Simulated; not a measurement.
# Run report: Si₂N₂H₄F₂, molecular dynamics (part 1 of 2)

- system: Si₂N₂H₄F₂
- method: RKS revPBE-d3bjatm/6-31G*

The geometry comes from this level: PBE0-D4/def2-TZVP. Figures and captions count atoms from 1; the log counts them from 0 in places.

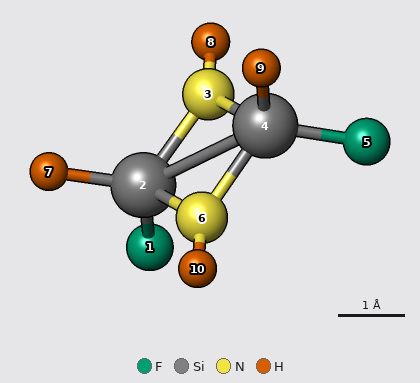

The input geometry (ball-and-stick view, seen at a tilt; atoms are numbered from 1 in the order of the input). Bond lengths as drawn: F–Si 1.59 Å, H–N 1.00 Å, H–Si 1.47 Å, N–Si 1.72 Å and Si–Si 2.49 Å.

## The input
```yaml
crystal:
  periodic: [false, false, false]
  atoms:
    - {symbol: F, position_ang: [0.469797, -1.147622, -2.207203]}
    - {symbol: Si, position_ang: [0.759521, -0.675507, -0.715075]}
    - {symbol: N, position_ang: [-0.493236, -0.994707, 0.415578]}
    - {symbol: Si, position_ang: [-0.724241, 0.673430, 0.752652]}
    - {symbol: F, position_ang: [-2.165807, 1.248536, 0.399922]}
    - {symbol: N, position_ang: [0.503036, 0.994315, -0.405307]}
    - {symbol: H, position_ang: [2.097105, -1.222064, -0.419068]}
    - {symbol: H, position_ang: [-0.907524, -1.834655, 0.768935]}
    - {symbol: H, position_ang: [-0.485848, 1.126257, 2.135979]}
    - {symbol: H, position_ang: [0.947187, 1.832008, -0.726412]}
basis:
  gaussian: {orbitals: "6-31G*"}
hamiltonian: {xc: {name: revPBE}, dispersion: d3bjatm}
md: {timestep: 0.5 fs, n_steps: 20, ensemble: nvt_nose_hoover, temperature: 1500, initial_velocities: maxwell_boltzmann, seed: 351}
```

Machine: 4 threads of INTEL XEON PLATINUM @ 2.30GHz, 23 GiB of memory available, shared host.

Command:
```bash
dft run in.yaml --threads 4 --pin off --events-out ev --progress --plain --max-ram 10444MiB
```

## Log
```
Functional definition: revPBE
  name "revPBE"
  cite "Zhang & Yang, Phys. Rev. Lett. 80, 890 (1998) doi:10.1103/PhysRevLett.80.890"
  cite "Perdew, Burke & Ernzerhof, Phys. Rev. Lett. 77, 3865 (1996) doi:10.1103/PhysRevLett.77.3865"
  parameter kappa = 1.245
  parameter beta = 0.06672455060314922
  exchange = pbe_x(kappa = kappa, mu = beta*pi^2/3)
  correlation = pbe_c(beta = beta)
1196 factors; their error is unknown
mean field evaluation 1: about -24217.1553 eV, gradient 9.0e1 eV
mean field evaluation 2: about -24176.6923 eV, gradient 1.5e2 eV
mean field evaluation 4: about -24232.0918 eV, gradient 1.4e1 eV
mean field evaluation 8: about -24232.3122 eV, gradient 1.7e-1 eV
mean field evaluation 16: about -24232.3122 eV, gradient 3.8e-5 eV
mean field -24232.31223524 eV, -890.5210493938 hartree, gradient 3.8e-5 eV, S^2 0.000000; 0 other end points of the search recorded, 0 dependent functions left out
the calculation of the forces begins
reference -24232.31228879 eV, -890.5210513617 hartree; 32, 32 occupied and 74, 74 virtual orbitals, 1196 factors
md step     0: t =     0.00 fs  T =  1500.0 K  F+E_penalty+E_count = -24232.91793775 eV  E_kin = 1.551120 eV  conserved = -24231.36681777 eV  (28 SCF iters)
these checks for a lower state are left out or cut short: starts, cluster_reference, orbital_swaps, neighbouring_geometries, increment
1196 factors; their error is unknown
mean field -24232.27869032 eV, -890.5198166410 hartree, gradient 1.1e-5 eV, S^2 0.000000; 0 other end points of the search recorded, 0 dependent functions left out
[... from here on the field's lines of each further geometry are left out, up to the last ...]
md step     1: t =     0.50 fs  T =  1468.9 K  F+E_penalty+E_count = -24232.88535916 eV  E_kin = 1.518945 eV  conserved = -24231.36641461 eV  (29 SCF iters, 3 dispersion substeps)
md step     2: t =     1.00 fs  T =  1401.6 K  F+E_penalty+E_count = -24232.81482583 eV  E_kin = 1.449416 eV  conserved = -24231.36541219 eV  (29 SCF iters, 3 dispersion substeps)
md step     3: t =     1.50 fs  T =  1312.9 K  F+E_penalty+E_count = -24232.72182308 eV  E_kin = 1.357592 eV  conserved = -24231.36423977 eV  (29 SCF iters, 3 dispersion substeps)
md step     4: t =     2.00 fs  T =  1219.8 K  F+E_penalty+E_count = -24232.62467855 eV  E_kin = 1.261419 eV  conserved = -24231.36328280 eV  (29 SCF iters, 3 dispersion substeps)
md step     5: t =     2.50 fs  T =  1137.1 K  F+E_penalty+E_count = -24232.53857476 eV  E_kin = 1.175863 eV  conserved = -24231.36275961 eV  (29 SCF iters, 3 dispersion substeps)
md step     6: t =     3.00 fs  T =  1072.8 K  F+E_penalty+E_count = -24232.47202231 eV  E_kin = 1.109388 eV  conserved = -24231.36271845 eV  (29 SCF iters, 3 dispersion substeps)
md step     7: t =     3.50 fs  T =  1028.0 K  F+E_penalty+E_count = -24232.42596723 eV  E_kin = 1.063017 eV  conserved = -24231.36308462 eV  (29 SCF iters, 3 dispersion substeps)
md step     8: t =     4.00 fs  T =   997.4 K  F+E_penalty+E_count = -24232.39486587 eV  E_kin = 1.031360 eV  conserved = -24231.36370571 eV  (29 SCF iters, 3 dispersion substeps)
md step     9: t =     4.50 fs  T =   971.8 K  F+E_penalty+E_count = -24232.36904930 eV  E_kin = 1.004947 eV  conserved = -24231.36438188 eV  (29 SCF iters, 3 dispersion substeps)
md step    10: t =     5.00 fs  T =   941.3 K  F+E_penalty+E_count = -24232.33786746 eV  E_kin = 0.973348 eV  conserved = -24231.36489489 eV  (31 SCF iters, 3 dispersion substeps)
md step    11: t =     5.50 fs  T =   898.0 K  F+E_penalty+E_count = -24232.29315516 eV  E_kin = 0.928601 eV  conserved = -24231.36503883 eV  (31 SCF iters, 3 dispersion substeps)
md step    12: t =     6.00 fs  T =   839.7 K  F+E_penalty+E_count = -24232.23244750 eV  E_kin = 0.868363 eV  conserved = -24231.36469077 eV  (31 SCF iters, 3 dispersion substeps)
md step    13: t =     6.50 fs  T =   771.3 K  F+E_penalty+E_count = -24232.16077730 eV  E_kin = 0.797580 eV  conserved = -24231.36393406 eV  (31 SCF iters, 3 dispersion substeps)
md step    14: t =     7.00 fs  T =   703.0 K  F+E_penalty+E_count = -24232.08924357 eV  E_kin = 0.726988 eV  conserved = -24231.36313053 eV  (30 SCF iters, 3 dispersion substeps)
md step    15: t =     7.50 fs  T =   645.8 K  F+E_penalty+E_count = -24232.02954624 eV  E_kin = 0.667823 eV  conserved = -24231.36274331 eV  (31 SCF iters, 3 dispersion substeps)
md step    16: t =     8.00 fs  T =   604.9 K  F+E_penalty+E_count = -24231.98726573 eV  E_kin = 0.625491 eV  conserved = -24231.36294801 eV  (31 SCF iters, 3 dispersion substeps)
md step    17: t =     8.50 fs  T =   577.6 K  F+E_penalty+E_count = -24231.95939474 eV  E_kin = 0.597289 eV  conserved = -24231.36344200 eV  (31 SCF iters, 3 dispersion substeps)
md step    18: t =     9.00 fs  T =   557.5 K  F+E_penalty+E_count = -24231.93867101 eV  E_kin = 0.576450 eV  conserved = -24231.36373258 eV  (30 SCF iters, 3 dispersion substeps)
md step    19: t =     9.50 fs  T =   540.4 K  F+E_penalty+E_count = -24231.92069977 eV  E_kin = 0.558820 eV  conserved = -24231.36357715 eV  (30 SCF iters, 3 dispersion substeps)
the calculation of the forces begins
reference -24231.30770275 eV, -890.4841335057 hartree; 32, 32 occupied and 74, 74 virtual orbitals, 1196 factors
1196 factors; their error is unknown
mean field evaluation 192: about -24231.3077 eV, gradient 1.1e-3 eV
mean field -24231.30765083 eV, -890.4841315976 hartree, gradient 1.0e-5 eV, S^2 0.000000; 1 other end points of the search recorded, 0 dependent functions left out
the calculation of the forces begins
reference -24231.30770275 eV, -890.4841335057 hartree; 32, 32 occupied and 74, 74 virtual orbitals, 1196 factors
md step    20: t =    10.00 fs  T =   528.3 K  F+E_penalty+E_count = -24231.90757719 eV  E_kin = 0.546343 eV  conserved = -24231.36313128 eV  (30 SCF iters, 3 dispersion substeps)
```

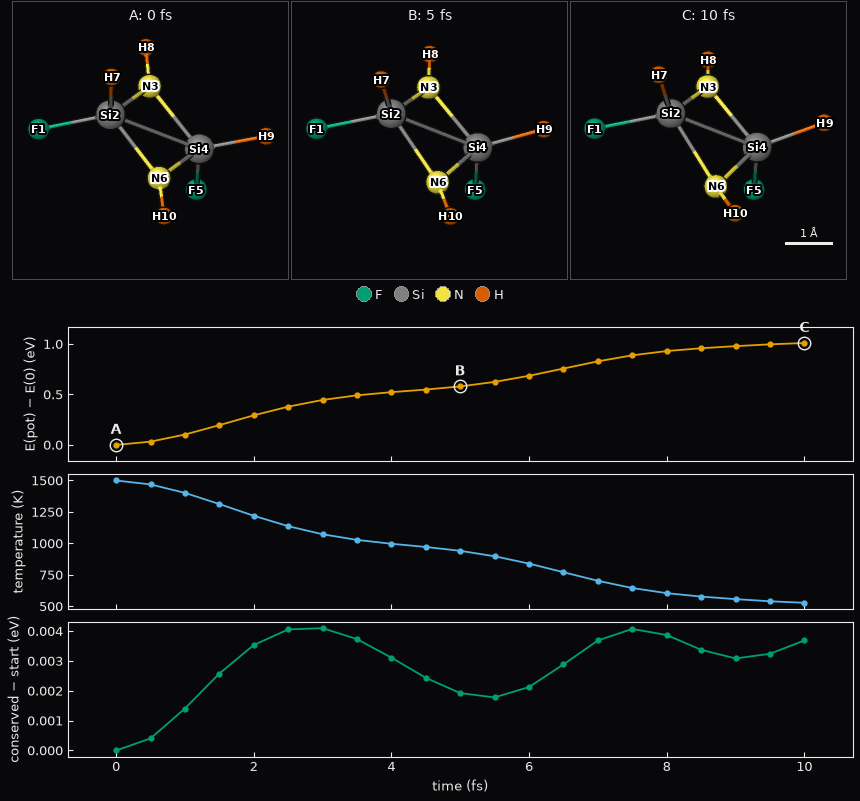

Frames of the molecular dynamics (ball-and-stick, seen at a tilt) above the curves, on which the letters mark them. The trajectory kept here has 21 frames over 10 fs. The temperature starts at 1500 K, ranges from 528 to 1500 K and averages 692 K over the second half. The potential energy ends 1.010 eV above its first value. The conserved quantity stays within 0.0041 eV. After an unweighted best fit of the last frame on the first, the root-mean-square displacement is 0.18 Å, and H8 has moved furthest (0.32 Å).

```
Total energy: -24231.90762911 eV, -890.5061803929 hartree
Atom 0 at     0.526323    -1.168835    -2.247145 Å, force    -0.482555     0.425307     1.081889 eV/Å
Atom 1 at     0.703328    -0.689529    -0.651727 Å, force     4.136508    -0.456268    -4.598738 eV/Å
Atom 2 at    -0.507277    -0.996137     0.411538 Å, force    -0.438524    -0.591629     0.767650 eV/Å
Atom 3 at    -0.649763     0.641946     0.761473 Å, force    -2.879159     3.299607     1.794080 eV/Å
Atom 4 at    -2.159159     1.247118     0.392215 Å, force     0.728570    -0.398610     0.549712 eV/Å
Atom 5 at     0.402617     1.124957    -0.496000 Å, force     1.351749    -1.100862     0.342043 eV/Å
Atom 6 at     2.187297    -1.371736    -0.603442 Å, force    -1.493119     0.993363     0.764992 eV/Å
Atom 7 at    -1.210887    -1.595118     0.736769 Å, force    -0.871610    -1.741283     0.222691 eV/Å
Atom 8 at    -0.505176     0.854193     2.277608 Å, force     0.139070     0.238987    -0.728021 eV/Å
Atom 9 at     1.070067     1.913134    -0.447806 Å, force    -0.190930    -0.668612    -0.196298 eV/Å
Dipole moment:     0.231217    -0.028506     0.512515 e Å
```

## Trajectory as extended XYZ (Å, eV, eV/Å), 21 frames, from step=0 to step=20
```
10
Properties=species:S:1:pos:R:3:forces:R:3 step=0 time_fs=0.0 energy=-24232.91794 temperature=1500.0
F     0.4698   -1.1476   -2.2072   -0.2293  -0.4032  -1.2535
Si    0.7595   -0.6755   -0.7151    0.6371  -0.1778   0.3424
N    -0.4932   -0.9947    0.4156   -0.2118  -0.5037   0.2495
Si   -0.7242    0.6734    0.7527    0.3095   0.1210   0.6666
F    -2.1658    1.2485    0.3999   -1.2113   0.4895  -0.2821
N     0.5030    0.9943   -0.4053    0.2793   0.4996  -0.1776
H     2.0971   -1.2221   -0.4191    0.3204  -0.1155   0.1065
H    -0.9075   -1.8347    0.7689   -0.2406  -0.4844   0.2014
H    -0.4858    1.1263    2.1360    0.0921   0.0919   0.3323
H     0.9472    1.8320   -0.7264    0.2547   0.4827  -0.1856
10
Properties=species:S:1:pos:R:3:forces:R:3 step=1 time_fs=0.5 energy=-24232.88536 temperature=1468.9
F     0.4731   -1.1487   -2.2089   -0.2568  -0.3370  -1.0891
Si    0.7560   -0.6766   -0.7097    0.3294   0.0624  -0.2185
N    -0.4915   -0.9920    0.4132   -0.1825  -0.3132   0.2587
Si   -0.7194    0.6702    0.7524   -0.0064   0.3846   0.5903
F    -2.1651    1.2484    0.3995   -1.0669   0.4198  -0.2287
N     0.4960    0.9997   -0.4090    0.7260   1.0491  -0.4439
H     2.0712   -1.2213   -0.4459    0.8252  -0.2906   0.2972
H    -0.9261   -1.8091    0.7706   -0.4015  -0.8971   0.3157
H    -0.4909    1.1084    2.1347    0.1279   0.1397   0.4620
H     0.9593    1.8534   -0.7158   -0.0943  -0.2177   0.0564
10
Properties=species:S:1:pos:R:3:forces:R:3 step=2 time_fs=1.0 energy=-24232.81483 temperature=1401.6
F     0.4764   -1.1498   -2.2108   -0.2879  -0.2705  -0.9265
Si    0.7524   -0.6777   -0.7044    0.0216   0.3087  -0.7700
N    -0.4898   -0.9894    0.4108   -0.2059  -0.2586   0.3182
Si   -0.7145    0.6671    0.7522   -0.3134   0.6617   0.5345
F    -2.1646    1.2483    0.3990   -0.9214   0.3489  -0.1747
N     0.4891    1.0054   -0.4129    1.1393   1.5144  -0.6509
H     2.0473   -1.2212   -0.4720    1.3385  -0.4733   0.4745
H    -0.9457   -1.7857    0.7731   -0.5153  -1.1772   0.3824
H    -0.4957    1.0908    2.1345    0.1583   0.1793   0.5713
H     0.9711    1.8742   -0.7051   -0.4137  -0.8333   0.2412
10
Properties=species:S:1:pos:R:3:forces:R:3 step=3 time_fs=1.5 energy=-24232.72182 temperature=1312.9
F     0.4797   -1.1509   -2.2128   -0.3216  -0.2046  -0.7674
Si    0.7489   -0.6788   -0.6991   -0.2409   0.5441  -1.2988
N    -0.4882   -0.9868    0.4086   -0.3196  -0.3779   0.4511
Si   -0.7097    0.6640    0.7520   -0.6067   0.9510   0.5053
F    -2.1641    1.2483    0.3984   -0.7764   0.2778  -0.1206
N     0.4823    1.0112   -0.4168    1.4877   1.8488  -0.7891
H     2.0265   -1.2222   -0.4969    1.8136  -0.6448   0.6280
H    -0.9664   -1.7651    0.7765   -0.5442  -1.2846   0.3777
H    -0.5001    1.0737    2.1356    0.1822   0.2088   0.6525
H     0.9820    1.8931   -0.6937   -0.6742  -1.3187   0.3613
10
Properties=species:S:1:pos:R:3:forces:R:3 step=4 time_fs=2.0 energy=-24232.62468 temperature=1219.8
F     0.4829   -1.1521   -2.2149   -0.3571  -0.1400  -0.6127
Si    0.7453   -0.6799   -0.6939   -0.4053   0.7468  -1.7945
N    -0.4866   -0.9843    0.4063   -0.5444  -0.6712   0.6650
Si   -0.7049    0.6610    0.7519   -0.8825   1.2497   0.5070
F    -2.1638    1.2483    0.3979   -0.6334   0.2073  -0.0669
N     0.4758    1.0174   -0.4208    1.7553   2.0357  -0.8608
H     2.0102   -1.2248   -0.5204    2.1961  -0.7821   0.7499
H    -0.9885   -1.7476    0.7808   -0.4667  -1.2163   0.2931
H    -0.5041    1.0571    2.1383    0.1995   0.2277   0.6992
H     0.9912    1.9088   -0.6816   -0.8614  -1.6577   0.4207
10
Properties=species:S:1:pos:R:3:forces:R:3 step=5 time_fs=2.5 energy=-24232.53857 temperature=1137.1
F     0.4861   -1.1533   -2.2170   -0.3930  -0.0775  -0.4629
Si    0.7417   -0.6808   -0.6889   -0.4237   0.8946  -2.2519
N    -0.4851   -0.9819    0.4042   -0.8752  -1.0997   0.9485
Si   -0.7002    0.6581    0.7518   -1.1384   1.5535   0.5414
F    -2.1635    1.2484    0.3973   -0.4937   0.1383  -0.0139
N     0.4697    1.0240   -0.4251    1.9349   2.0737  -0.8726
H     1.9990   -1.2293   -0.5421    2.4352  -0.8622   0.8375
H    -1.0117   -1.7330    0.7858   -0.2861  -1.0069   0.1384
H    -0.5075    1.0410    2.1427    0.2100   0.2359   0.7076
H     0.9984    1.9205   -0.6684   -0.9700  -1.8497   0.4280
```

The run behind this (10 atoms in its input) took 14 s on 4 threads of Intel Xeon Platinum 8581C. The machine was shared with other jobs. The program was a development build.
